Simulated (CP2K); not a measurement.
## A series of single points on Li₂Se

System: Li₂Se (Fm-3m, 3 atoms in the cell).
Method: Kohn-Sham DFT of a periodic cell, PBE, GTH-PBE with UZH-TZVP basis, no spin polarisation (CP2K 2026.2).

The 6 runs differ only in the geometry, by an even scaling of the cell at fixed fractional positions. The structure derives from an entry of the Crystallography Open Database.

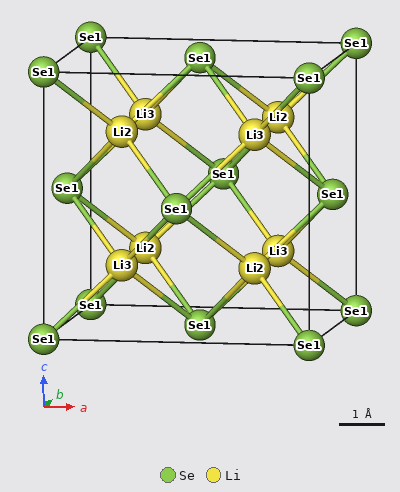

Figure 1. The structure of run 4 (ball-and-stick view of the cell 4 times as large as that of the calculation, set on its symmetry axes, seen slightly off an axis; atoms are numbered from 1 in the order of the input).

**Input of run 4**
```
&GLOBAL
  PROJECT li2se_eos
  RUN_TYPE ENERGY_FORCE
  PRINT_LEVEL LOW
&END GLOBAL
&FORCE_EVAL
  METHOD QS
  STRESS_TENSOR ANALYTICAL
  &DFT
    BASIS_SET_FILE_NAME BASIS_MOLOPT_UZH
    POTENTIAL_FILE_NAME POTENTIAL_UZH
    WFN_RESTART_FILE_NAME previous-RESTART.kp
    &MGRID
      CUTOFF 450
      REL_CUTOFF 60
      NGRIDS 4
    &END MGRID
    &QS
      METHOD GPW
      EPS_DEFAULT 1.0E-10
    &END QS
    &KPOINTS
      SCHEME MONKHORST-PACK 8 8 8
      GAMMA_CENTERED T
      SYMMETRY T
      SYMMETRY_BACKEND SPGLIB
    &END KPOINTS
    &SCF
      SCF_GUESS RESTART
      EPS_SCF 1.0E-6
      MAX_SCF 100
      ADDED_MOS 12
      CHOLESKY OFF
      EPS_EIGVAL 1.0E-7
      &DIAGONALIZATION ON
        ALGORITHM STANDARD
      &END DIAGONALIZATION
      &MIXING ON
        METHOD BROYDEN_MIXING
        ALPHA 0.4
        BETA 1.5
        NBUFFER 8
      &END MIXING
      &SMEAR ON
        METHOD FERMI_DIRAC
        ELECTRONIC_TEMPERATURE [K] 580.226
      &END SMEAR
    &END SCF
    &XC
      &XC_FUNCTIONAL
        &GGA_X_PBE
        &END GGA_X_PBE
        &GGA_C_PBE
        &END GGA_C_PBE
      &END XC_FUNCTIONAL
    &END XC
    &PRINT
      &KPOINTS ON
      &END KPOINTS
      &MULLIKEN ON
      &END MULLIKEN
      &MO ON
        ENERGIES T
        OCCUPATION_NUMBERS T
        &EACH
          QS_SCF 0
        &END EACH
        ADD_LAST NUMERIC
      &END MO
    &END PRINT
  &END DFT
  &SUBSYS
    &CELL
      A 4.2742974129 0.0000000000 0.0000000000
      B 2.1371487064 3.7016501429 0.0000000000
      C 2.1371487064 1.2338833809 3.4899492235
      PERIODIC XYZ
    &END CELL
    &COORD
      Se  0.0000000000 0.0000000000 0.0000000000
      Li  6.4114461193 3.7016501429 2.6174619176
      Li  2.1371487064 1.2338833810 0.8724873059
    &END COORD
    &KIND Se
      BASIS_SET TZVP-MOLOPT-PBE-GTH-q6
      POTENTIAL GTH-PBE-q6
    &END KIND
    &KIND Li
      BASIS_SET TZVP-MOLOPT-PBE-GTH-q3
      POTENTIAL GTH-PBE-q3
    &END KIND
    &PRINT
      &ATOMIC_COORDINATES ON
      &END ATOMIC_COORDINATES
      &CELL ON
      &END CELL
    &END PRINT
  &END SUBSYS
  &PRINT
    &FORCES ON
    &END FORCES
    &STRESS_TENSOR ON
    &END STRESS_TENSOR
  &END PRINT
&END FORCE_EVAL
```

Command:
```bash
OMP_NUM_THREADS=1 cp2k.psmp -i li2se_eos.inp -o li2se_eos.out
```

Run 3 differs from it as follows:
```diff
-      A 4.2742974129 0.0000000000 0.0000000000
-      B 2.1371487064 3.7016501429 0.0000000000
-      C 2.1371487064 1.2338833809 3.4899492235
+      A 4.2176775353 0.0000000000 0.0000000000
+      B 2.1088387677 3.6526158906 0.0000000000
+      C 2.1088387677 1.2175386302 3.4437192871
-      Li  6.4114461193 3.7016501429 2.6174619176
-      Li  2.1371487064 1.2338833810 0.8724873059
+      Li  6.3265163030 3.6526158906 2.5827894653
+      Li  2.1088387677 1.2175386302 0.8609298218
```

**Results, with one run withheld**

| run | volume per atom (Å³) | free energy per atom, from the lowest run given (meV) | pressure (GPa) | gap on the mesh (eV) |
| --- | --- | --- | --- | --- |
| 1 | 16.962 | 8.55 | 2.56 | 3.26 |
| 2 | 17.323 | 3.79 | 1.69 | 3.28 |
| 3 | 17.684 | ? | ? | ? |
| 4 | 18.406 | 0.00 | −0.46 | 3.22 |
| 5 | 18.767 | 1.71 | −1.05 | 3.14 |
| 6 | 19.128 | 4.67 | −1.58 | 3.06 |

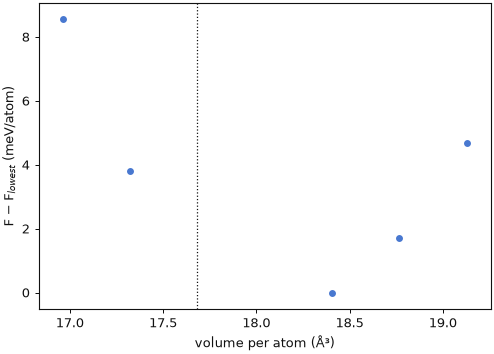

Figure 2. Free energy per atom of the runs given; the dotted line marks run 3.

Fit the runs given and predict run 3.

A cubic polynomial in V^(−2/3) (the Birch–Murnaghan form), fitted to the 5 runs given, misses them by under 0.01 meV per atom. With x = V^(−2/3) − 0.14514 Å⁻², it reads F = −0.35492 + 130.22 x + 2.0145e+05 x² − 45250 x³ (meV per atom). At run 3 it gives 0.89 meV per atom, and the run itself gives 0.89. The slope of the fit gives a pressure −dF/dV of 0.90 GPa there, and the run prints 0.90 GPa. The fit has its minimum at 18.146 Å³ per atom, where V d²F/dV² gives 33.2 GPa: the bulk modulus at this level, since symmetry fixes the shape and the positions. The gap on the mesh lies between 3.06 eV (run 6) and 3.30 eV (run 3); run 3 has 3.30 eV. These are gaps of this functional on this mesh, which can miss the band edges; they aren't the measured gap.

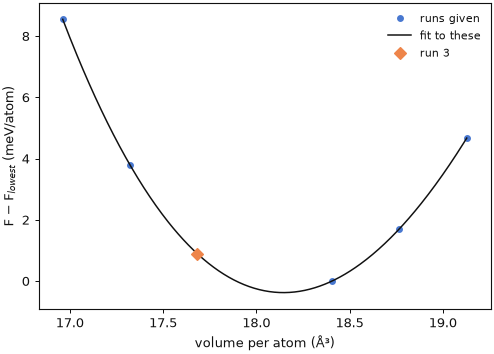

Figure 3. The fit and the withheld run.

**Some lines of the output (run 3)**
```
[...]
  Step     Update method      Time    Convergence         Total energy    Change
  Fermi energy:                                                 0.08687319450530
  Total energy:                                               -24.51105513606231
  Total energy (extrapolated to T->0):                        -24.51105513606212
 MO| E(Fermi):            0.086873 a.u.          2.363940 eV
 MO| Band gap:            0.198532 a.u.          5.402329 eV
 MO| Band gap:            0.178564 a.u.          4.858975 eV
 MO| Band gap:            0.186778 a.u.          5.082483 eV
 MO| Band gap:            0.213118 a.u.          5.799242 eV
 MO| Band gap:            0.227995 a.u.          6.204060 eV
 MO| Band gap:            0.206832 a.u.          5.628189 eV
 MO| Band gap:            0.238612 a.u.          6.492973 eV
 MO| Band gap:            0.258750 a.u.          7.040957 eV
 MO| Band gap:            0.231970 a.u.          6.312219 eV
```

Cost: 6 timed runs behind this (PBE single point; inputs of 3 atoms) took 33 to 41 s of wall time each (median 36 s), on one thread of Intel Xeon Platinum 8375C (Ice Lake). The hosts were shared with other jobs.
